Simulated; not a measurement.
# Spin-resolved bands of monolayer 1T-MnI₂

A single sheet of 1T-MnI₂, cut from the crystal (space group P3̄m1), with relaxed atoms (a = 4.160 Å in the plane). The run ends with a net moment of 5.0 μB a cell. Computed with PBEsol (a plane-wave cutoff of 420 eV and 6 × 6 × 1 k-points). Zero is the highest filled state on the path.

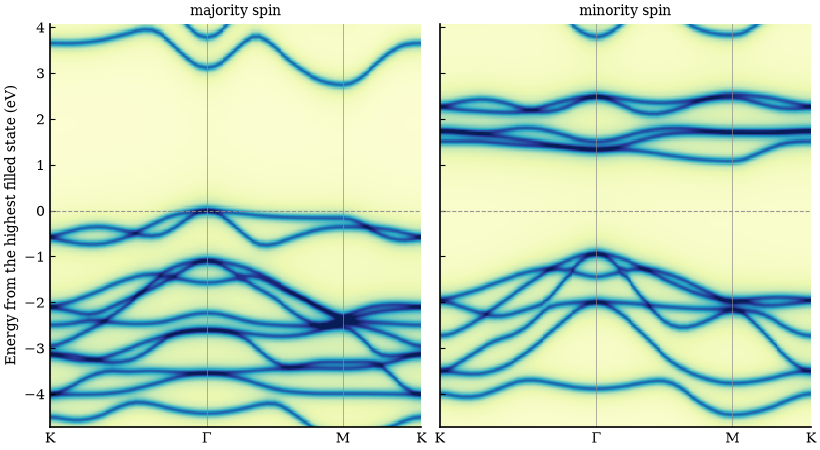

Both spins have a gap on this path: 2.74 eV for the majority, 2.02 eV for the minority. At Γ, 11 majority and 6 minority levels are filled in the window shown. The state was reached from one start with parallel moments; other magnetic orders weren't compared here. For this picture levels are drawn 120 meV wide (full width at half height), and joined by number between the computed points, so a crossing can look like a narrow gap; dark means much weight. Whether MnI₂ takes this crystal structure at room conditions isn't tested here. The run has no spin–orbit coupling, which matters for I.

The run (SCF, states at listed k-points, fields at the nuclei and DOS, PBEsol, spin-polarised, MnI2, 3 atoms, k-mesh 6×6×1, cutoff 420 eV) took 7.1 s on 4 threads of Intel Xeon 6975P-C (Granite Rapids), shared host.
